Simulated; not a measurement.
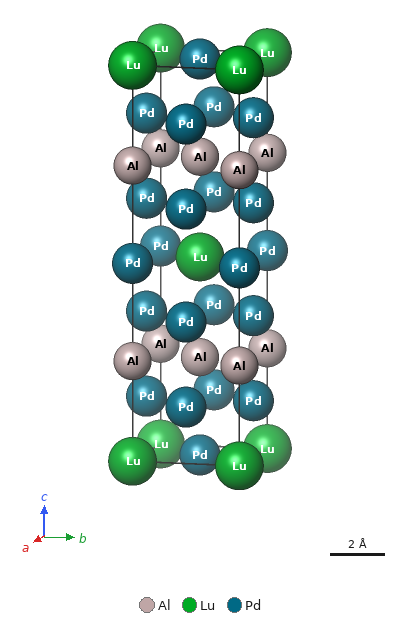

*The structure as given in the input (spheres-only view of the cell 2 times as large as that of the calculation, set on its symmetry axes, seen slightly off an axis). An atom can appear more than once, as a periodic image.*

## Single-point calculation, with input and output: LuAl$_{2}$Pd$_{5}$

LuAl$_{2}$Pd$_{5}$ (I4/mmm, 8 atoms in the cell), computed with DFT r2SCAN, scalar-relativistic, plane waves, PAW, no spin polarisation.

The structure derives from a Materials Project entry. Figures and captions count atoms from 1; the log counts them from 0 in places.

**Output**
```
basis.fft_grid_basis auto: the FFT boxes are laid along the combinations [[1, 0, 1], [0, 1, 1], [0, 0, 1]] of the cell's own vectors, 4.127, 4.127 and 8.043 Å long. The dense box has 32×32×60 points. Along the cell's own vectors, as sized, it would have 60×60×60, 3.52 times as many. Of the 16 symmetry operations that the crystal satisfies within crystal.symmetry.tolerance (time reversal apart; of a slab, those that keep its plane) the dense box along the cell's own vectors carries 16, and the one as laid loses 12 of those. basis.fft_grid_basis: typed keeps the cell's own vectors: state it where this run's energies or levels are differenced outside the engine with another run's, or held beside a run that keeps those vectors.
Engine: dft, aarch64-unknown-linux-gnu
Pseudopotentials: kind: paw
Pseudopotential: Al, paw, valence charge 3, recommended cutoff 500 eV (meta_gga), Al.paw
Pseudopotential: Lu, paw, valence charge 25, recommended cutoff 500 eV (meta_gga), Lu.paw
Pseudopotential: Pd, paw, valence charge 18, recommended cutoff 500 eV (meta_gga), Pd.paw
Functional definition: r2SCAN
  parameter k0 = 0.174
  parameter k1 = 0.065
  parameter a1 = 4.9479
  exchange = r2scan_x(k0 = k0, k1 = k1, a1 = a1)
  correlation = r2scan_c
Crystal: 8 atoms, lattice volume = 127.661 Å³
Basis set: ecut = 500 eV, 3243 PW (Γ), FFT grids on a1+a3, a2+a3, a3, exchange–correlation on 128×128×240 points (64 copies of the dense FFT grid, shifted against one another)
Bands: 73, of which v1, the nominal top of the filled ones, is band 61 counted from 1 (60 counted from 0)
Symmetry: 16 space group operations
Space group: I4/mmm (ITA 139), of the structure as read, at distance tolerance 5.0e-5 Å
k-points: 30 of 216
Non-local potential: Al, projectors of the file, l = 0: 2, l = 1: 2, l = 2: 1
Non-local potential: Lu, projectors of the file, l = 0: 3, l = 1: 2, l = 2: 2, l = 3: 3
Non-local potential: Pd, projectors of the file, l = 0: 2, l = 1: 2, l = 2: 2, l = 3: 1
PAW form: soft (Blöchl's): semilocal exchange-correlation on the pseudo side does not see the compensation charge
PAW frozen core: Al, regenerated for the run's functional (the file was generated under x = pbe(κ = 0.804, μ = 0.2195149727645171), c = pbe(β = 0.06672455060314922))
PAW frozen core: Lu, regenerated for the run's functional (the file was generated under x = pbe(κ = 0.804, μ = 0.2195149727645171), c = pbe(β = 0.06672455060314922))
PAW frozen core: Pd, regenerated for the run's functional (the file was generated under x = pbe(κ = 0.804, μ = 0.2195149727645171), c = pbe(β = 0.06672455060314922))
PAW one-centre angular grid: Al, 302 points (default); XC on 160 Gauss nodes
PAW one-centre angular grid: Lu, 974 points (default); XC on 160 Gauss nodes
PAW one-centre angular grid: Pd, 590 points (default); XC on 160 Gauss nodes
Initial density: superposition of atomic densities (neutral atoms: chi_scale 0, normalization atom), corrected by the library's trained network
Initial wavefunctions: pseudopotential atomic-orbital guess
Functional: x = r2scan, c = r2scan; τ floored in thin density (d = 2e-4 eV/Å³)
SCF iter   1: F=—  HF=-50760.912573 eV  |F-HF|=—  |Δ(HF+E_count)|=         —  Δρ=1.28e-2  dr2=2.09e-1  dr2_τ=7.06e-2  ethr=1.77e-3  ⟨swp⟩=6.3  Hψ=9407  notcnv=0  defer=16
preconditioner: auto → Kerker (q_TF=auto, 2.704 Å⁻¹)  [metal: Δε(μ)=0.072 eV  Ē_g=9.806 eV  σ=0.100 eV  W_gap=0.38  n_scr=42 (ndim 8)  ℏωp=29.2 eV  f_vac=0.000  D(μ)=2.05/eV (n_scr^D=12)]
SCF iter   2: F=—  HF=-50761.007382 eV  |F-HF|=—  |Δ(HF+E_count)|=   9.48e-2  Δρ=6.89e-3  dr2=5.19e-2  dr2_τ=5.20e-3  ethr=1.73e-4  ⟨swp⟩=3.0  Hψ=6292  notcnv=0  defer=180
SCF iter   3: F=—  HF=-50760.995185 eV  |F-HF|=—  |Δ(HF+E_count)|=   1.22e-2  Δρ=4.31e-3  dr2=2.87e-2  dr2_τ=4.96e-4  ethr=4.29e-5  ⟨swp⟩=3.0  Hψ=3771  notcnv=0  defer=180
SCF iter   4: F=—  HF=-50760.991198 eV  |F-HF|=—  |Δ(HF+E_count)|=   3.99e-3  Δρ=2.31e-3  dr2=1.35e-2  dr2_τ=2.77e-4  ethr=2.37e-5  ⟨swp⟩=2.0  Hψ=2978  notcnv=0  defer=180
SCF iter   5: F=—  HF=-50760.989088 eV  |F-HF|=—  |Δ(HF+E_count)|=   2.11e-3  Δρ=5.54e-4  dr2=1.19e-3  dr2_τ=2.19e-5  ethr=1.12e-5  ⟨swp⟩=2.1  Hψ=3135  notcnv=0  defer=180
SCF iter   6: F=—  HF=-50760.988858 eV  |F-HF|=—  |Δ(HF+E_count)|=   2.30e-4  Δρ=3.10e-4  dr2=3.33e-4  dr2_τ=1.25e-5  ethr=9.80e-7  ⟨swp⟩=2.0  Hψ=3741  notcnv=0  defer=180
SCF iter   7: F=—  HF=-50760.988817 eV  |F-HF|=—  |Δ(HF+E_count)|=   4.10e-5  Δρ=1.17e-4  dr2=5.17e-5  dr2_τ=1.17e-6  ethr=2.76e-7  ⟨swp⟩=2.1  Hψ=2443  notcnv=0  defer=180
SCF iter   8: F=—  HF=-50760.988803 eV  |F-HF|=—  |Δ(HF+E_count)|=   1.41e-5  Δρ=5.63e-5  dr2=3.14e-6  dr2_τ=1.36e-7  ethr=4.27e-8  ⟨swp⟩=2.0  Hψ=3173  notcnv=0  defer=180
SCF iter   9: F=—  HF=-50760.988803 eV  |F-HF|=—  |Δ(HF+E_count)|=   3.31e-7  Δρ=1.81e-5  dr2=6.71e-7  dr2_τ=1.50e-8  ethr=2.59e-9  ⟨swp⟩=2.0  Hψ=3770  notcnv=0  defer=180
SCF iter  10: F=—  HF=-50760.988804 eV  |F-HF|=—  |Δ(HF+E_count)|=   1.80e-7  Δρ=1.03e-5  dr2=1.61e-7  dr2_τ=8.34e-9  ethr=5.54e-10  ⟨swp⟩=2.0  Hψ=3727  notcnv=0  defer=180
SCF iter  11: F=-50760.988804 eV  HF=-50760.988804 eV  |F-HF|=5.14e-9  |Δ(HF+E_count)|=   2.87e-8  Δρ=2.37e-6  dr2=8.02e-9  dr2_τ=1.76e-10  ethr=8.26e-11  ⟨swp⟩=12.6  Hψ=12708  notcnv=0
SCF 1 converged in 11 iterations: F = -50760.988804 eV  dr2 = 8.02e-9
  greatest PAW one-centre occupation: 1.003 electrons in one spin orbital (limit 2), on the Pd atom at site 7 (counted from 0), in its partial waves of l = 0
```

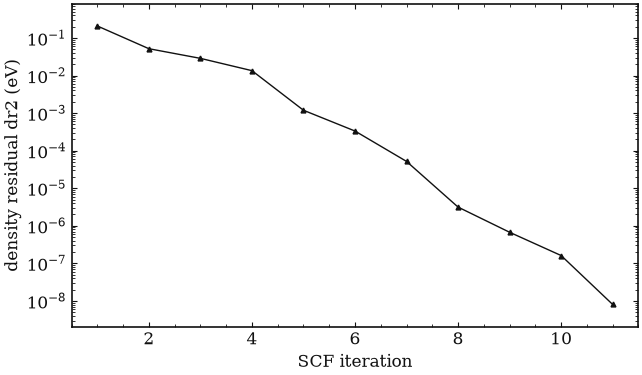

*Convergence of the self-consistent field: density residual dr2 against the SCF iteration.*

The residual falls at every step.

```
SCF converged after 11 iterations
Free energy (F): -50760.988804 eV
Harris-Foulkes:  -50760.988804 eV  (|F-HF|=5.14e-9)
Internal energy: -50760.978621 eV  (E = F + TS)
E sigma→0 (E₀):  -50760.983712 eV
Entropy (-TS):   -0.010182 eV (-1.273 meV/atom)
Fermi energy:    16.770698 eV
--- Per-component energies (eV) ---
  E_band       = -949.755548
  E_kinetic    = 3045.974879
  E_local      = -18181.730943  (includes V_loc(G=0)·N_el)
  E_nonlocal   = 1671.444921
  E_hartree    = 7658.704357
  E_xc         = -1093.584640
  E_vxc        = -1527.110449  (∫ρ·V_xc dr)
  E_paw        = -27189.555068  (= ΣΔE_a)
  E_vpaw       = -1382.704321  (= ΣTr[D̂ρ^β])
  E_aug_tail   = 0.000559  (compensation charges beyond the density's cutoff)
  E_vtau       = 106.957580  (kinetic-family band-sum trace: ∫τ·v_τ [+ j·A + Jᵃ·Aᵃ] dr)
  E_ewald      = -16670.529561
  E_core_change = -1.703126  (= ΣΔE_core)
  E_smearing   = -0.010182  (= −TS)
  E_closure    = -0.000000  (closes the sum)
  Σ components = -50760.988804   (vs F -50760.988804, Δ=0.00e0)
--- Forces (eV/Å), atoms counted from 1 ---
  atom   1  Al     0.00000000    -0.00000000     0.08055797
  atom   2  Al    -0.00000000     0.00000000    -0.08055797
  atom   3  Lu     0.00000000    -0.00000000    -0.00000000
  atom   4  Pd     0.00000000    -0.00000000     0.13077339
  atom   5  Pd    -0.00000000     0.00000000    -0.13077339
  atom   6  Pd    -0.00000000     0.00000000     0.13077339
  atom   7  Pd     0.00000000     0.00000000    -0.13077339
  atom   8  Pd     0.00000000     0.00000000     0.00000000
  max |Σ_I F_I| component: 9.54e-18 eV/Å
--- Stress (GPa, compression-positive) ---
       -5.145960       0.000000       0.000000
        0.000000      -5.145960       0.000000
        0.000000       0.000000      -5.891596
  P = ⅓ Tr σ = -5.3945 GPa (-53.945 kbar)
--- Band table (eV; the first three rows and the last of 30) ---
  k-point 0: bands = ["-70.3451", "-70.3439", "-70.3271", "-70.3260", "-69.7556", "-40.8151", "-35.2840", "-35.2840", "-35.2829", "-35.2829", "-35.2805", "-35.2610", "-35.2555", "-35.2347", "-35.1601", "-35.1601", "-35.1576", "-35.1576", "-34.7045", "-34.7045", "-34.5628", "-10.8795", "-10.8548", "-10.8548", "7.0493", "10.6958", "11.0241", "11.2804", "11.4191", "11.4191", "11.4520", "11.8968", "11.9068", "11.9730", "12.0199", "12.0356", "12.0356", "12.0490", "12.0490", "12.0666", "12.3534", "12.3805", "13.0864", "13.0864", "13.2651", "13.6873", "13.8332", "13.8332", "13.9011", "13.9011", "14.4662", "14.4662", "14.6690", "14.8227", "14.8572", "14.9310", "15.3868", "15.8000", "15.8139", "17.7327", "17.7327", "19.9155", "19.9961", "20.0034", "20.0034", "20.2094", "20.2742", "20.5143", "22.1882", "22.1882", "22.6762", "24.7410", "25.0362"]
  k-point 1: bands = ["-70.3428", "-70.3416", "-70.3294", "-70.3283", "-69.7556", "-40.8150", "-35.2894", "-35.2875", "-35.2781", "-35.2588", "-35.2573", "-35.2547", "-35.2538", "-35.2384", "-35.1898", "-35.1883", "-35.1557", "-35.1534", "-34.7046", "-34.7042", "-34.5625", "-10.8776", "-10.8715", "-10.8644", "7.5471", "10.6758", "11.1836", "11.5852", "11.6339", "11.6768", "11.8870", "11.9343", "12.0147", "12.0152", "12.0411", "12.0440", "12.0536", "12.1013", "12.1083", "12.2322", "12.6187", "12.7079", "12.7452", "12.8642", "13.3587", "13.6300", "13.7073", "13.7906", "13.9129", "14.0542", "14.1076", "14.2576", "14.5850", "14.5973", "14.7114", "14.7629", "15.0652", "15.3582", "15.4660", "16.9474", "17.2483", "18.2073", "18.6543", "20.2293", "20.2392", "20.5122", "21.1526", "21.7175", "21.9547", "21.9833", "22.9039", "23.1270", "25.1361"]
  k-point 2: bands = ["-70.3383", "-70.3372", "-70.3338", "-70.3327", "-69.7556", "-40.8143", "-35.3042", "-35.3022", "-35.2734", "-35.2648", "-35.2500", "-35.2457", "-35.2448", "-35.2435", "-35.2010", "-35.2002", "-35.1416", "-35.1404", "-34.7049", "-34.7045", "-34.5620", "-10.8904", "-10.8834", "-10.8735", "8.8391", "10.2198", "11.1643", "11.3857", "11.8294", "11.9762", "12.0185", "12.0238", "12.0426", "12.0495", "12.0533", "12.0657", "12.3510", "12.4501", "12.6806", "12.8036", "12.8832", "12.9186", "13.0356", "13.0771", "13.0976", "13.3872", "13.5375", "13.9329", "13.9838", "13.9939", "14.0967", "14.0981", "14.1099", "14.4107", "14.4671", "14.9072", "15.0458", "15.1527", "15.3776", "16.1378", "16.2183", "16.7026", "18.0139", "18.3483", "19.7118", "20.0774", "20.1334", "21.4088", "21.8799", "22.7740", "23.4072", "23.8291", "24.9147"]
  k-point 29: bands = ["-70.3450", "-70.3440", "-70.3272", "-70.3260", "-69.7556", "-40.8151", "-35.2849", "-35.2849", "-35.2840", "-35.2821", "-35.2821", "-35.2574", "-35.2560", "-35.2343", "-35.1591", "-35.1591", "-35.1587", "-35.1587", "-34.7046", "-34.7046", "-34.5629", "-10.8796", "-10.8548", "-10.8548", "7.2094", "9.8797", "10.8112", "11.5258", "11.5947", "11.5947", "11.6398", "11.9014", "11.9843", "11.9860", "12.0352", "12.0457", "12.0457", "12.0763", "12.0915", "12.0915", "12.2291", "12.2370", "12.4134", "12.4134", "13.7065", "13.7065", "13.7264", "14.2276", "14.3443", "14.3443", "14.7900", "14.8150", "14.8876", "14.9185", "14.9714", "14.9714", "15.7994", "15.8143", "16.4494", "17.1775", "17.2356", "17.2356", "19.5730", "19.5730", "19.6797", "20.1765", "20.4639", "21.1176", "22.7140", "23.9453", "23.9453", "24.1737", "24.1737"]
```

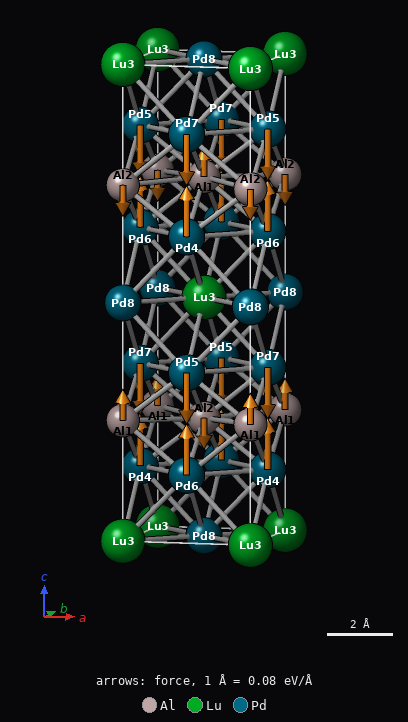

*Forces on the atoms as orange arrows (ball-and-stick view of the cell 2 times as large as that of the calculation, set on its symmetry axes, seen slightly off an axis; atoms are numbered from 1 in the order of the input).*

The largest act on Pd4, Pd5, Pd6, Pd7 (0.13 eV/Å); Al1, Al2 (0.08 eV/Å). The geometry is not a stationary point of this energy.

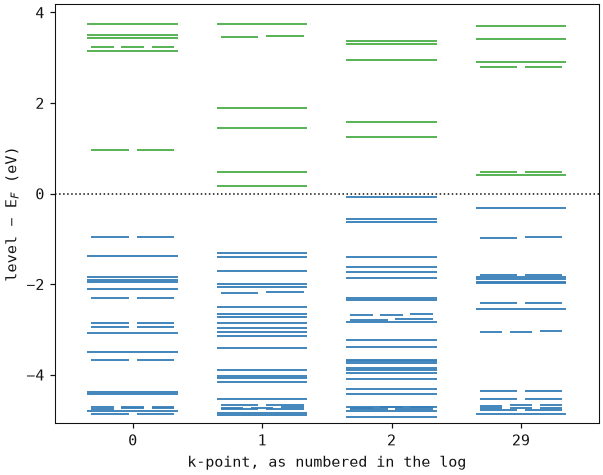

*Kohn–Sham levels near the Fermi level (dotted) at the few k-points that the log prints; levels within 0.02 eV of each other stand side by side.*

The system is metallic on the full mesh.

The run was set up as follows.

**Input**
```yaml
crystal:
  lattice:
    - [-2.06362008, 2.06362008, 7.49444869]
    - [2.06362008, -2.06362008, 7.49444869]
    - [2.06362008, 2.06362008, -7.49444869]
  atoms:
    - { symbol: Al, position: [0.253153, 0.253153, 0.0] }
    - { symbol: Al, position: [0.746847, 0.746847, 0.0] }
    - { symbol: Lu, position: [0.0, 0.0, 0.0] }
    - { symbol: Pd, position: [0.642588, 0.142588, 0.5] }
    - { symbol: Pd, position: [0.357412, 0.857412, 0.5] }
    - { symbol: Pd, position: [0.142588, 0.642588, 0.5] }
    - { symbol: Pd, position: [0.857412, 0.357412, 0.5] }
    - { symbol: Pd, position: [0.5, 0.5, 0.0] }
basis:
  ecutwfc: 500
kpoints:
  mp_grid: { grid: [6, 6, 6] }
hamiltonian:
  xc: r2scan
scf:
  occupations: { method: gaussian, width: 0.1 }
output:
  forces: true
  stress: true
  eigenvalues: true
```

Command:
```bash
dft run input.yaml --threads 8 --pin off --max-ram 14336MiB --backend cpu --events-out ev --progress --plain --runs-dir out
```

**Summary**

```tsv
quantity	value
outcome	converged
space group (tolerance 0.01 Å)	I4/mmm (139)
electrons treated	121
free energy	−50760.9888 eV
Fermi energy	16.771 eV
gap on the k-point mesh	none (metallic)
pressure	−5.39 GPa
largest force (length of the vector)	0.131 eV/Å
hardware	8 threads of Arm Neoverse V1, 24 GiB of memory available, shared host
wall time	7.2 s (CPU time 54 s)
peak memory	1.2 GiB
```

**Remarks**

The cell is under a tension of 5.4 GPa at this level, so it is not at its equilibrium volume.
